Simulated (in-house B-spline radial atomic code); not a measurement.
# Am⁷⁸⁺: Hartree-Fock with and without relativity

Aim: what relativity does to the energy, levels and radii of Am⁷⁸⁺.

The numbers are computed with in-house B-spline radial atomic code version 1 (Hartree-Fock averaged over the configuration, non-relativistic (point nucleus) and Dirac-Coulomb (finite nucleus); spherical all-electron atom at the radial basis limit), except any that are marked as measured or tabulated.

**1. What is computed**

* element: americium (Z = 95)
* charge: +78
* electrons: 17
* configuration: [Ne] 3s2 3p5
* nucleus: point (non-relativistic run); Fermi, rms radius 5.905 fm (Dirac runs)

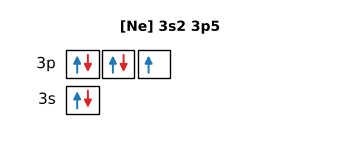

The shells outside the core, filled by Hund's rule for the drawing.

The boxes draw the filling by Hund's rule, which heavy ions in jj coupling don't follow; these runs average over all states of the configuration.

**2. Non-relativistic run**

Settings, as recorded:

```ini
Z = 95
electrons = 17.0
configuration = [Ne] 3s2 3p5
hamiltonian = nr
method = hf
spin_polarised = False
```

**3. Dirac-Coulomb run**

Settings, as recorded:

```ini
Z = 95
electrons = 17.0
configuration = [Ne] 3s2 3p5
hamiltonian = dirac
method = hf
spin_polarised = False
nucleus = fermi
rms_radius = 5.9048
mass_number = 243
atomic_mass = 243.061379889
speed_of_light = 137.035999084
```

**4. Dirac-Coulomb run in the lowest jj configuration, 1s2 2s2 2p6 3s2 3p-2 3p+3**

In configurations, a minus sign after the shell means j = l − 1/2 and a plus sign j = l + 1/2; the count of electrons follows.

Changes to the settings of step 3:

```diff
@@ -2,3 +2,3 @@
 electrons = 17.0
-configuration = [Ne] 3s2 3p5
+configuration = 1s2 2s2 2p6 3s2 3p-2 3p+3
 hamiltonian = dirac
```

Before running: How much does each shell's level and mean radius change with the Dirac Hamiltonian, and the total energy?

As calculated:

Levels and radii; the Dirac values are averaged over j with the occupations as weights.

| shell | ε non-rel. (eV) | ε Dirac (eV) | <r> non-rel. (bohr) | <r> Dirac (bohr) | change of <r> (%) |
| --- | --- | --- | --- | --- | --- |
| 1s | -114995.6 | -133065.9 | 0.01591 | 0.01301 | -18.22 |
| 2s | -25657.5 | -30898.4 | 0.06573 | 0.05328 | -18.93 |
| 2p | -25107.9 | -27054.1 | 0.05544 | 0.04986 | -10.06 |
| 3s | -10591.0 | -12209.3 | 0.1541 | 0.1323 | -14.15 |
| 3p | -10364.8 | -11085.2 | 0.1450 | 0.1336 | -7.83 |

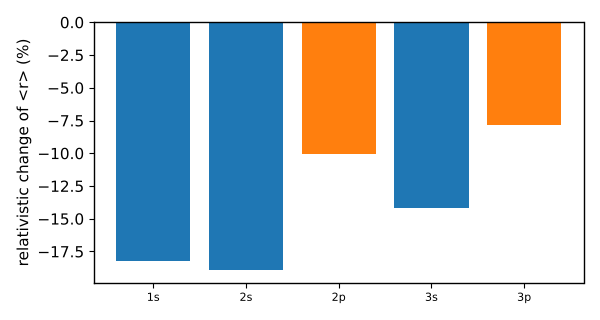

Change of each shell's mean radius through relativity; one colour for each l.

The Dirac run lies -2627.23 hartree (-13 %) from the non-relativistic one; the finite nucleus has a part in that. First-order perturbation theory (mass-velocity plus Darwin) gives -1966.16 hartree, which is 75 % of the full shift. The strongest contraction, averaged over j, is that of 2s (-18.93 %). Spin-orbit coupling splits the 3p level by 1225.15 eV and the 2p level by 4580.90 eV. The lowest jj configuration lies 405.48 eV below the average over the whole configuration. Breit terms add 33.9 hartree and QED terms 28.9 hartree.

Time and hardware: 3 timed runs behind this took 0.04 to 0.73 s of wall time each, on one thread (processor not recorded).
